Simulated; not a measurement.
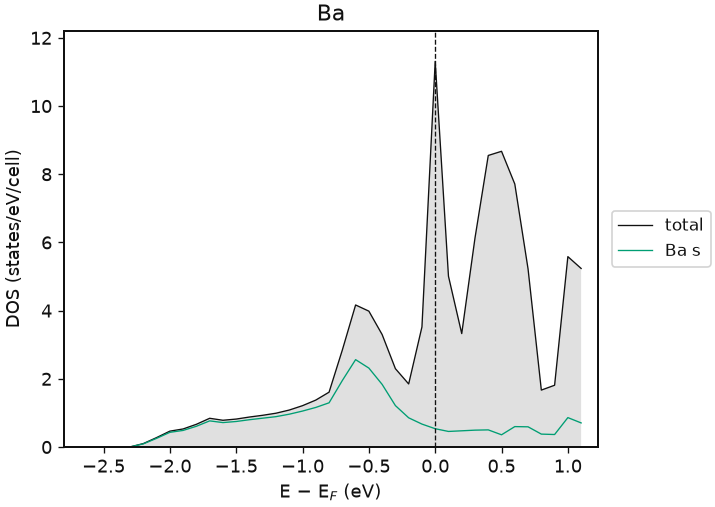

Density of states. Energies are counted from the Fermi level. The partial curves are projected on atomic shells; they sum to less than the total at higher energies, where shells that weren't projected contribute.

Structure: a slab of Ba, 2 atoms in the cell, atoms moved at random, drawn with an rms of 0.1 Å.

Level of theory: PBE, all-electron LAPW, inner shells corrected to Dirac's equation, no spin polarisation, no spin-orbit coupling, 8×8×1 k mesh in the self-consistent step, Fermi-Dirac smearing of 0.05 eV.

Q: What is the density of states at the Fermi level?

A: It is a metal. The density of states is about 7.4 per eV and cell at the Fermi level (mean within 0.1 eV) and changes fast nearby: within 0.3 eV it runs from 1.8 to 11 per eV and cell.

The density of states comes from the program's own step for it, whose mesh and broadening can differ from those of the self-consistent step. Spin-orbit coupling is left out, which matters for Ba.

Timing: the run behind this (2 atoms in its input) took 9.3 s (wall time) on 4 threads of Intel Xeon 6975P-C (Granite Rapids), with a peak memory of 0.48 GiB. The host was shared with other jobs. The program was a development build.
